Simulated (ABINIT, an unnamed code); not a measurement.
# Excitons of SnSe2 (P-3m1): kernels and approximations, part 3 of 3

Aim: the absorption spectrum of SnSe2 (P-3m1) with electron-hole interaction, and what each part of the kernel does.

ABINIT 10.8.3 and the unnamed code; PBE and many-body steps on it, plane waves. Known limits of the many-body steps: not at the basis limit; no spin-orbit coupling; coarse k mesh; bindings not settled in the k mesh.

So far. Step 12 (Empty states on the mesh, 6×6×4 mesh, 50 bands): On this mesh the gap is 0.799 eV.

**14. Negative scissors**

Level of this step: Bethe-Salpeter equation on PBE with a scissors shift, plane waves, norm-conserving pseudopotentials (ABINIT).

Contents of run.abi:

```
acell 3*1.0 Angstrom
rprim 
  3.810999999987 0.000000000003 0.000000000000
  -1.905499999996 3.300422813810 0.000000000000
  0.000000000000 0.000000000000 6.136000000000
ntypat 2
znucl 50 34
natom 3
typat 1 2 2
xred 
  0.000000000000 0.000000000000 0.000000000000
  0.333333333333 0.666666666667 0.249000000000
  0.666666666667 0.333333333333 0.751000000000
pp_dirpath "pseudos"
pseudos "Sn.upf, Se.upf"
ecut 48
ngkpt 3 3 2
nshiftk 1
shiftk 0 0 0
kptopt 1
chksymbreak 0
istwfk *1
occopt 1
irdwfk 1
optdriver 99
bs_calctype 1
mbpt_sciss -3.0 eV
bs_loband 31
nband 37
bs_exchange_term 1
bs_coulomb_term 11
bs_coupling 0
bs_algorithm 1
bs_freq_mesh 0 1 0.05 eV
zcut 0.15 eV
ecuteps 4
ecutwfn 24
inclvkb 2
irdscr 1
indata_prefix "in"
outdata_prefix "out"
tmpdata_prefix "tmp"
```

The run is started by

```sh
$ OMP_NUM_THREADS=1 mpirun -n 8 abinit run.abi > log
```

Numbers of over 12 decimals in the logs are rounded to 6 here.

Log:

```text
.Version 10.8.3 of ABINIT. v10.8.2 released Aug 2026.

 Symmetries : space group P-3 m 1 (#164); Bravais hP (primitive hexag.)
================================================================================
 Values of the parameters that define the memory need of the present run
     intxc =       0    ionmov =       0      iscf =       7    lmnmax =       6
     lnmax =       6     mgfft =      54  mpssoang =       3    mqgrid =    3001
     natom =       3  nloc_mem =       1    nspden =       1   nspinor =       1
    nsppol =       1      nsym =      12    n1xccc =    2501    ntypat =       2
    occopt =       1   xclevel =       2
-    mband =          37        mffmem =           1         mkmem =           1
       mpw =        2946          nfft =       55296          nkpt =           6
================================================================================
  Rough estimation (10% accuracy) of disk space for files :
================================================================================

--------------------------------------------------------------------------------
------------- Echo of variables that govern the present computation ------------
--------------------------------------------------------------------------------
 -outvars: echo values of preprocessed input variables --------
            acell      1.8897261259E+00  1.8897261259E+00  1.8897261259E+00 Bohr

     bs_algorithm           1
     bs_freq_mesh      0.00000000E+00  3.67493222E-02  1.83746611E-03 Hartree
        bs_loband          31
      chksymbreak           0
             ecut      2.40000000E+01 Hartree
          ecuteps      4.00000000E+00 Hartree
          ecutwfn      2.40000000E+01 Hartree
-          fftalg         312
           irdscr           1
[...]
================================================================================
== DATASET  1 ==================================================================
-   mpi_nproc: 8, omp_nthreads: 1 (-1 if OMP is not activated)

--- !DatasetInfo
iteration_state: {dtset: 1, }
dimensions: {natom: 3, nkpt: 6, mband: 37, nsppol: 1, nspinor: 1, nspden: 1, mpw: 2946, }
cutoff_energies: {ecut:  24.0, pawecutdg:  -1.0, }
electrons: {nelect:   7.00000000E+01, charge:   0.00000000E+00, occopt:   1.00000000E+00, tsmear:   1.00000000E-02, }

 Exciton: Calculation of dielectric properties by solving the Bethe-Salpeter equation
 in frequency domain and reciprocal space on a transitions basis set.
 Based on a program developed by L. Reining, V. Olevano, F. Sottile,
 S. Albrecht, and G. Onida. Incorporated in ABINIT by M. Giantomassi.

.Using double precision arithmetic ; gwpc =  8

 Real(R)+Recip(G) space primitive vectors, cartesian coordinates (Bohr,Bohr^-1):
 R(1)=  7.2017463  0.0000000  0.0000000  G(1)=  0.1388552  0.0801681  0.0000000
 R(2)= -3.6008731  6.2368952  0.0000000  G(2)=  0.0000000  0.1603362  0.0000000
 R(3)=  0.0000000  0.0000000 11.5953595  G(3)=  0.0000000  0.0000000  0.0862414
 Unit cell volume ucvol=  5.2082339E+02 bohr^3
 Angles (23,13,12)=  9.00000000E+01  9.00000000E+01  1.20000000E+02 degrees

--- Pseudopotential description ------------------------------------------------
- Sn Generated using ONCVPSP code by D. R. Hamann
- 50.00000  22.00000  171031                  znucl, zion, pspdat
12 -101130 2 -1 1628                          pspcod,pspxc,lmax,lloc,mmax
     nproj     2     2     2
  pspatm : epsatm=   27.31087254
         --- l  ekb(1:nproj) -->
             0    9.701792   -0.671203
             1    4.046855   -0.266328

--- from the log ---
ffffffffffff in ???
#11  0x13191facf337 in __libc_start_main@GLIBC_2.2.5
#12  0x5a952a9d3264 in ???
#13  0xffffffffffffffff in ???
--------------------------------------------------------------------------

prterun noticed that process rank 2 with PID 1887136 on node <host> exited on
signal 11 (Segmentation fault).
--------------------------------------------------------------------------
```

Hardware: 8 MPI ranks of Intel Xeon Platinum 8259CL at 2.50GHz (Skylake/Cascade Lake), shared host.

The run stopped with an error.

The program's words: #11  0x13191facf337 in __libc_start_main@GLIBC_2.2.5 signal 11 (Segmentation fault).

The fault put into this input: negative scissors.

**15. The runs together**

```tsv
run	mesh	transitions	broadening (eV)	direct gap (eV)	lowest state (eV)	binding (eV)	mesh cell's term (eV)	tallest peak (eV)	height
excitons	3×3×2	360	0.15	1.693	1.582	0.111	0.187	2.25	38.5
triplet (no exchange term)	3×3×2	180	0.15	1.693	1.499	0.194	0.187	-	-
beyond Tamm-Dancoff	3×3×2	180	0.15	1.693	1.580	0.113	0.187	2.25	37.0
model screening	3×3×2	360	0.15	1.693	-	-	0.362	2.10	37.0
denser, shifted k mesh (6×6×4)	6×6×4	2880	0.15	1.946	-	-	0.181	3.80	14.1
denser, shifted k mesh (6×6×4)	6×6×4	2880	0.15	1.946	-	-	0.181	3.80	14.1
```

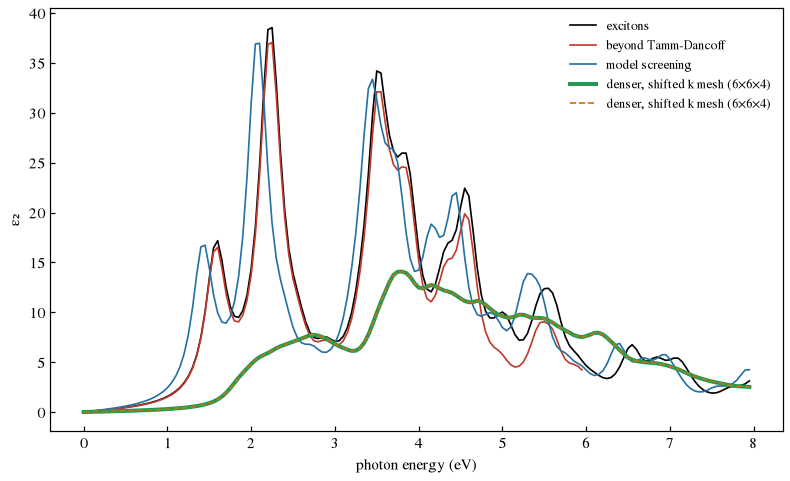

The spectra of the runs.

**16. Results**

| Property | Result |
| --- | --- |
| excitons | lowest state 1.582 eV (not settled in the k mesh) |
| triplet (no exchange term) | lowest state 1.499 eV (not settled in the k mesh) |
| beyond Tamm-Dancoff | lowest state 1.580 eV (not settled in the k mesh) |
| model screening | tallest peak 2.1 eV |
| denser, shifted k mesh (6×6×4) | tallest peak 3.8 eV |
| denser, shifted k mesh (6×6×4) | tallest peak 3.8 eV |

**Reading.** On the 3×3×2 mesh the lowest exciton lies at 1.582 eV, 0.111 eV below the direct gap; one cell of the mesh carries a screened Coulomb term of 0.19 eV by a cubic estimate, rough for this lattice, so this binding is not shown settled. Triplet (no exchange term), against «excitons (3×3×2)»: the lowest state moves by −0.083 eV (keys changed: nband, bs_exchange_term and bs_freq_mesh). Triplets are dark. Beyond Tamm-Dancoff, against «excitons (3×3×2)»: the lowest state stays within 0.01 eV (keys changed: nband, bs_coupling and bs_freq_mesh). Model screening, against «excitons (3×3×2)»: the tallest peak goes from 2.25 eV to 2.10 eV (keys changed: bs_coulomb_term, bs_algorithm, irdscr, mdf_epsinf, irdden, bs_haydock_niter and bs_haydock_tol). Denser, shifted k mesh (6×6×4), against «model screening (3×3×2)»: the tallest peak goes from 2.10 eV to 3.80 eV (keys changed: ngkpt, shiftk, kptopt and ecuteps). Denser, shifted k mesh (6×6×4), against «denser, shifted k mesh (6×6×4)»: the tallest peak stays. For «beyond Tamm-Dancoff» the program prints the energy to 0.01 eV alone, so further digits and smaller shifts mean nothing. A rigid shift treats all transitions alike. In the G0W0 table the openings from the upper filled bands to the empty bands at the same k run from +0.47 to +0.59 eV (median +0.53), where the shift is +0.59 eV, so peaks stand off by such differences. Lines within a few meV of each other can be one level split by numerical noise, or distinct levels. Screening is static and electronic alone, and only transitions inside the band window count. The 3×3×2 mesh is coarse for this cell, which bears on the long-range parts of exchange and screening. The many-body steps are scalar-relativistic: spin-orbit coupling is not in them.

[Paths, hosts, dates, memory and timing lines, banners, echoed tables and standing remarks are left out of the program output.]

[Logs are printed without paths, hosts, clocks, repeated set-up lines and the standing remarks that a program may print on its own settings, such as how far it seeks lower states.]

[Runs of the session that timed out or met a known fault of the program may be left out.]

[Hosts, paths, dates, database ids (printed as entryN), source tags and the programs' standing remarks are cut or masked in the printed files.]

[G0W0 gaps are taken among the corrected bands and points alone; a level outside them can change the order at an edge.]

[Where the unnamed code stands beside ABINIT at settings called matched, ABINIT's density can come from a denser mesh and the files from another edition; pairs whose starting gaps differed by over 0.03 eV were left out, so agreement reads better than it is.]
